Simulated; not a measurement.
**From PBE to G0W0: Si3N4 (Fd-3m)**

Aim: the quasiparticle gap of Si3N4 (Fd-3m), starting from PBE.

Program: an electronic-structure code. Level of theory: PBE, then G0W0 on it, plane waves, PAW. Results are calculated unless marked as measured.

**The experiments to reproduce.**

- Gap 4.3 ± 0.25 eV: gap from soft X-ray absorption and emission edges; soft X-ray absorption and emission spectroscopy; powder (earlier literature measurement) (quoted in “Photoluminescence and electronic transitions in cubic silicon nitride”, 2016, pmc:4698759).

**1. Starting point**

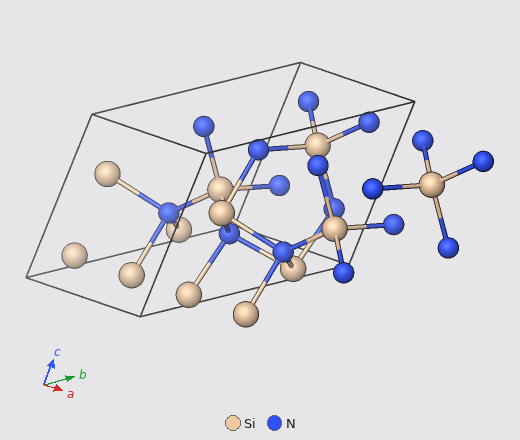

The starting structure, seen slightly off an axis (silicon light orange, nitrogen blue). 2×1×1 cells are drawn. Bonds to atoms that aren't drawn are left out.

As a file:

```cif
data_structure
_symmetry_space_group_name_H-M 'Fd-3m:1'
_symmetry_Int_Tables_number 227
_cell_length_a 7.7874
_cell_length_b 7.7874
_cell_length_c 7.7874
_cell_angle_alpha 90.000
_cell_angle_beta 90.000
_cell_angle_gamma 90.000
_cell_volume 472.26
loop_
_atom_site_label
_atom_site_type_symbol
_atom_site_symmetry_multiplicity
_atom_site_Wyckoff_symbol
_atom_site_fract_x
_atom_site_fract_y
_atom_site_fract_z
_atom_site_occupancy
Si1 Si 16 d 0.37500 0.87500 0.12500 1
Si2 Si 8 a 0.25000 0.25000 0.25000 1
N1 N 32 e 0.36756 0.86756 0.36756 1
```

The cell and positions are those that the Materials Project relaxed with its own functionals (PBE, PBE+U or r2SCAN), kept fixed. This is not the form that Si3N4 usually takes at ambient conditions.

**2. The PBE band structure**

Levels along a band path and on the mesh show where this functional puts the band edges.

This step: DFT, PBE, plane waves, PAW; PAW set soft_1.

The input, input.yaml:

```yaml
crystal:
  lattice:
    - [0.0, 3.893718, 3.893718]
    - [3.893718, 0.0, 3.893718]
    - [3.893718, 3.893718, 0.0]
  atoms:
    - { symbol: Si, position: [0.125, 0.125, 0.625] }
    - { symbol: Si, position: [0.125, 0.625, 0.125] }
    - { symbol: Si, position: [0.625, 0.125, 0.125] }
    - { symbol: Si, position: [0.125, 0.125, 0.125] }
    - { symbol: Si, position: [0.75, 0.75, 0.75] }
    - { symbol: Si, position: [0.5, 0.5, 0.5] }
    - { symbol: "N", position: [0.367563, 0.367563, 0.367563] }
    - { symbol: "N", position: [0.352689, 0.882437, 0.882437] }
    - { symbol: "N", position: [0.882437, 0.882437, 0.352689] }
    - { symbol: "N", position: [0.882437, 0.352689, 0.882437] }
    - { symbol: "N", position: [0.367563, 0.367563, 0.897311] }
    - { symbol: "N", position: [0.367563, 0.897311, 0.367563] }
    - { symbol: "N", position: [0.882437, 0.882437, 0.882437] }
    - { symbol: "N", position: [0.897311, 0.367563, 0.367563] }
kpoints:
  mp_grid: { grid: [6, 6, 6] }
  band_path:
    path:
      - [[0.0, 0.0, 0.0], [0.5, 0.0, 0.5], [0.625, 0.25, 0.625]]
      - [[0.375, 0.375, 0.75], [0.0, 0.0, 0.0], [0.5, 0.5, 0.5], [0.5, 0.25, 0.75], [0.5, 0.0, 0.5]]
    npoints: 10
hamiltonian:
  xc: pbe
  pseudopotentials: { kind: paw, paw: { folder: soft_1 } }
scf:
  occupations: { method: fermi_dirac, width: 0.02 }
  n_extra_bands: 8
output:
  eigenvalues: true
  forces: true
  stress: true
  write_density: true
  write_potential: true
  elf: true
  volumetric_format: npy
```

Launch:

```console
$ dft run input.yaml --threads 3 --pin off --max-ram 92160MiB --backend cuda --events-out ev --progress --plain --runs-dir out --devices 1 --max-vram 13GiB
```

Numbers of over 12 decimals in the logs are rounded to 6 here.

What it wrote:

```text
scf.n_extra_bands = 8 over 32 filled bands (N_el = 64.0): the run solves 40 bands
GPUs: using 1 of 1 available (devices: 1).
Engine: dft, x86_64-unknown-linux-gnu
Pseudopotentials: kind: paw
Pseudopotential: Si, paw, valence charge 4, recommended cutoff 420 eV (normal), soft_1/Si.paw
Pseudopotential: N, paw, valence charge 5, recommended cutoff 420 eV (normal), soft_1/N.paw
Functional definition: PBE
  parameter kappa = 0.804
  parameter beta = 0.066725
  exchange = pbe_x(kappa = kappa, mu = beta*pi^2/3)
  correlation = pbe_c(beta = beta)
device memory: the entry about to start is reckoned to put 3.1 GiB on a device that reports 54.8 GiB free (of which the cap on the GPU budget leaves the run 13.0 GiB)
GPU FFT provider: cuFFT
GPU libraries: cuBLAS 13.8.2, cuFFT 12.4.0, cuSOLVER 12.3.4
Crystal: 14 atoms, lattice volume = 118.066 Å³
Basis set: ecut = 420 eV, 2277 PW (Γ), exchange–correlation on 80×80×80 points (8 copies of the dense FFT grid, shifted against one another)
Bands: 40, of which v1, the nominal top of the filled ones, is band 32 counted from 1 (31 counted from 0)
Symmetry: 48 space group operations
Space group: Fd-3m (ITA 227), of the structure as read, at distance tolerance 4.9e-5 Å
k-points: 16 of 216
Non-local potential: Si, projectors of the file, l = 0: 2, l = 1: 2, l = 2: 1
Non-local potential: N, projectors of the file, l = 0: 2, l = 1: 2, l = 2: 1
PAW form: soft (Blöchl's): semilocal exchange-correlation on the pseudo side does not see the compensation charge
PAW one-centre angular grid: Si, 110 points (default); XC on 64 Gauss nodes
PAW one-centre angular grid: N, 110 points (default); XC on 64 Gauss nodes
Initial density: superposition of atomic densities (chi_scale 0.1, normalization cell, long waves kept (reshape's long-wave potential 0.00 eV rms))
Initial wavefunctions: pseudopotential atomic-orbital guess
GPU buffer pool allocated for 64000 grid points (all kernels)
GPU transforms: local potential and band sums: pruned to the plane-wave sphere, on 40×40×40
Functional: x = pbe(κ = 0.804, μ = 0.219515), c = pbe(β = 0.066725)
SCF iter   1: F=—  HF=-6908.273920 eV  |F-HF|=—  |Δ(HF+E_count)|=         —  Δρ=1.51e-1  dr2=2.77e1  ethr=3.10e-3  ⟨swp⟩=9.9  Hψ=3384  notcnv=0
preconditioner: auto → Resta (q_TF=auto, 2.464 Å⁻¹)  ε∞=4.5  [insulator: Δε(μ)=5.349 eV  Ē_g=14.645 eV  σ=0.020 eV  W_gap=1.00  n_scr=26 (ndim 8)  ℏωp=27.3 eV  f_vac=0.000  D(μ)=0.00/eV (n_scr^D=0)  ε∞_Penn≈4.5]
SCF iter   2: F=—  HF=-6900.099960 eV  |F-HF|=—  |Δ(HF+E_count)|=    8.17e0  Δρ=5.09e-2  dr2=2.08e0  ethr=3.10e-3  ⟨swp⟩=5.1  Hψ=1881  notcnv=0  defer=44
SCF iter   3: F=—  HF=-6899.811042 eV  |F-HF|=—  |Δ(HF+E_count)|=   2.89e-1  Δρ=2.42e-2  dr2=3.69e-1  ethr=3.10e-3  ⟨swp⟩=3.1  Hψ=999  notcnv=0  defer=44
SCF iter   4: F=—  HF=-6899.805725 eV  |F-HF|=—  |Δ(HF+E_count)|=   5.32e-3  Δρ=1.95e-3  dr2=4.67e-3  ethr=5.76e-4  ⟨swp⟩=3.0  Hψ=713  notcnv=0  defer=44
SCF iter   5: F=—  HF=-6899.809033 eV  |F-HF|=—  |Δ(HF+E_count)|=   3.31e-3  Δρ=6.41e-4  dr2=3.59e-4  ethr=7.30e-6  ⟨swp⟩=2.1  Hψ=1129  notcnv=0  defer=44
SCF iter   6: F=—  HF=-6899.809281 eV  |F-HF|=—  |Δ(HF+E_count)|=   2.48e-4  Δρ=8.91e-5  dr2=9.31e-6  ethr=5.61e-7  ⟨swp⟩=2.0  Hψ=1085  notcnv=0  defer=44
SCF iter   7: F=—  HF=-6899.809085 eV  |F-HF|=—  |Δ(HF+E_count)|=   1.97e-4  Δρ=1.39e-5  dr2=2.24e-7  ethr=1.45e-8  ⟨swp⟩=2.0  Hψ=1076  notcnv=0  defer=44
SCF iter   8: F=-6899.809085 eV  HF=-6899.809085 eV  |F-HF|=2.92e-9  |Δ(HF+E_count)|=   1.50e-7  Δρ=1.99e-6  dr2=3.15e-9  ethr=1.56e-10  ⟨swp⟩=20.3  Hψ=5888  notcnv=0
SCF 1 converged in 8 iterations: F = -6899.809085 eV  dr2 = 3.15e-9
  greatest PAW one-centre occupation: 0.791 electrons in one spin orbital (limit 2), on the N atom at site 11 (counted from 0), in its partial waves of l = 0
device memory: the entry about to start is reckoned to put 2.3 GiB on a device that reports 60.2 GiB free (of which the cap on the GPU budget leaves the run 13.0 GiB)
NSCF: frozen V_eff on 62 k-points
SCF converged after 8 iterations
Free energy (F): -6899.809085 eV
Harris-Foulkes:  -6899.809085 eV  (|F-HF|=2.92e-9)
Internal energy: -6899.809085 eV  (E = F + TS)
E sigma→0 (E₀):  -6899.809085 eV
Fermi energy:    12.659244 eV
--- Per-component energies (eV) ---
  E_band       = 270.876474
  E_kinetic    = 1341.736330
  E_local      = -1361.481022  (includes V_loc(G=0)·N_el)
  E_nonlocal   = 398.487727
  E_hartree    = 490.808085
  E_xc         = -831.966792
  E_vxc        = -914.291440  (∫ρ·V_xc dr)
  E_paw        = -4096.559667  (= ΣΔE_a)
  E_vpaw       = -175.198591  (= ΣTr[D̂ρ^β])
  E_aug_tail   = 0.007528  (compensation charges beyond the density's cutoff)
  E_ewald      = -2840.841273
  E_smearing   = -0.000000  (= −TS)
  E_closure    = -0.000000  (closes the sum)
  Σ components = -6899.809085   (vs F -6899.809085, Δ=0.00e0)
--- Forces (eV/Å), atoms counted from 1 ---
  atom   1  Si     0.00000000    -0.00000000    -0.00000000
  atom   2  Si     0.00000000     0.00000000    -0.00000000
  atom   3  Si     0.00000000     0.00000000     0.00000000
  atom   4  Si     0.00000000    -0.00000000    -0.00000000
  atom   5  Si     0.00000000    -0.00000000    -0.00000000
  atom   6  Si     0.00000000     0.00000000    -0.00000000
  atom   7  N     -0.00701003    -0.00701003    -0.00701003
  atom   8  N      0.00701003    -0.00701003    -0.00701003
  atom   9  N     -0.00701003    -0.00701003     0.00701003
  atom  10  N     -0.00701003     0.00701003    -0.00701003
  atom  11  N      0.00701003     0.00701003    -0.00701003
  atom  12  N      0.00701003    -0.00701003     0.00701003
  atom  13  N      0.00701003     0.00701003     0.00701003
  atom  14  N     -0.00701003     0.00701003     0.00701003
  max |Σ_I F_I| component: 3.04e-17 eV/Å
--- Stress (GPa, compression-positive) ---
        0.115297      -0.000000       0.000000
       -0.000000       0.115297       0.000000
        0.000000       0.000000       0.115297
  P = ⅓ Tr σ = 0.1153 GPa (1.153 kbar)
--- Band table (eV; the first three rows and the last of 16) ---
  k-point 0: bands = [... 28 lower, 10.8182, 10.9315, 10.9315, 10.9315, 14.3151, 14.3151, 14.3151, 15.8535, ... 4 higher]
  k-point 1: bands = [... 28 lower, 10.5836, 10.6801, 10.8910, 10.8910, 14.7071, 14.8187, 14.8187, 16.3589, ... 4 higher]
  k-point 2: bands = [... 28 lower, 10.4569, 10.4569, 10.7596, 10.7596, 15.4203, 15.8646, 15.8646, 17.4755, ... 4 higher]
  k-point 15: bands = [... 28 lower, 9.7694, 9.7694, 10.3730, 10.3730, 17.6391, 17.6391, 18.0257, 18.0257, ... 4 higher]
```

Elapsed: 12 s, on 1 × NVIDIA H100 80GB HBM3 (shared by 6 runs) with 3 threads of AMD EPYC 7R13 (Zen 3), shared host; peak memory 0.94 GiB; 10 s of CPU time.

Reading the cycles: dr2 is the Hartree energy of the density residual (eV), the measure of convergence; HF is the Harris–Foulkes estimate of the energy, which meets the free energy F at convergence.

This step gave:

| Quantity | Value |
| --- | --- |
| pressure | 0.1153 GPa |
| filled bands | 32 |
| gap | 3.341 eV |
| valence top at | k = (0.000, 0.167, -0.167) |
| conduction bottom at | Γ |
| least direct gap | 3.384 eV |

Over mesh and path the gap is 3.341 eV, from k = (0.000, 0.167, -0.167) to k = Γ. The least direct gap found is 3.384 eV, at k = Γ.

The electronic bands at the labelled points (eV, zero at the top of the highest nominally filled band):

```tsv
point	band 29	band 30	band 31	band 32	band 33	band 34	band 35	band 36
Γ	-0.16	-0.04	-0.04	-0.04	3.34	3.34	3.34	4.88
X	-1.10	-1.10	-0.42	-0.42	6.62	6.62	6.95	6.95
U	-1.45	-1.20	-0.96	-0.21	6.19	6.64	6.92	7.12
jump to K	-1.45	-1.20	-0.96	-0.21	6.19	6.64	6.92	7.12
Γ	-0.16	-0.04	-0.04	-0.04	3.34	3.34	3.34	4.88
L	-0.47	-0.47	-0.33	-0.33	4.92	5.76	5.76	6.23
W	-1.05	-1.05	-0.73	-0.73	6.64	6.64	7.15	7.15
X	-1.10	-1.10	-0.42	-0.42	6.62	6.62	6.95	6.95
```

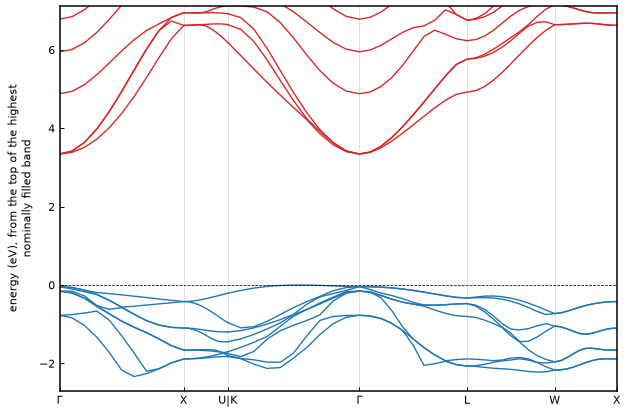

Electronic bands along the path; lines of filled and empty bands in two colours.

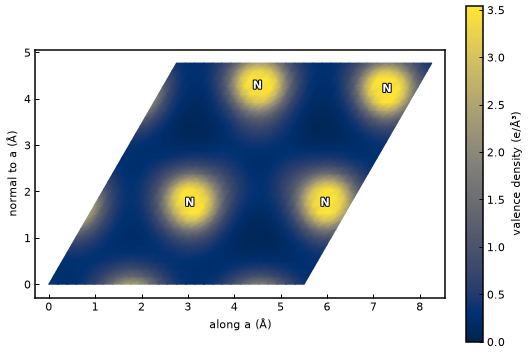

Valence density in the ac plane at fractional y = 0.353, with atoms of N within 0.2 Å of it. It is the smooth field of the valence electrons, not physical close to the nuclei.

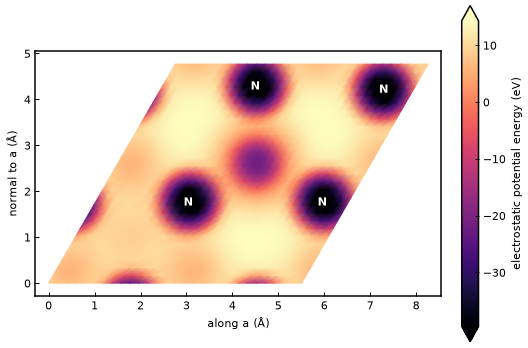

Electrostatic potential energy in the ac plane at fractional y = 0.353, with atoms of N within 0.2 Å of it. With pseudopotentials it is smooth inside the atoms' cores, unlike the true potential.

(Part 1 of 2 ends here.)

[Paths, hosts, dates, memory and timing lines, banners, echoed tables and standing remarks are left out of the program output.]

[Logs are printed without paths, hosts, clocks, repeated set-up lines and the standing remarks that a program may print on its own settings, such as how far it seeks lower states.]

[Runs of the session that timed out or met a known fault of the program may be left out.]

[Cells called generated may have been cut or substituted from an entry of the Crystallography Open Database or the Materials Project.]

[Hosts, paths, dates, database ids (printed as entryN), source tags and the programs' standing remarks are cut or masked in the printed files.]

[Where an RPA ε∞ is given, it is that of the G0W0 mesh and is not shown converged in it. Names of k-points follow the symmetry that the program found, which can be lower than the space group named. Band edges on a path are those of the sampled points; other points can move an edge, and change direct to indirect where valleys lie close.]

[Hybrid gaps are those of their k-mesh and are not shown converged in it.]
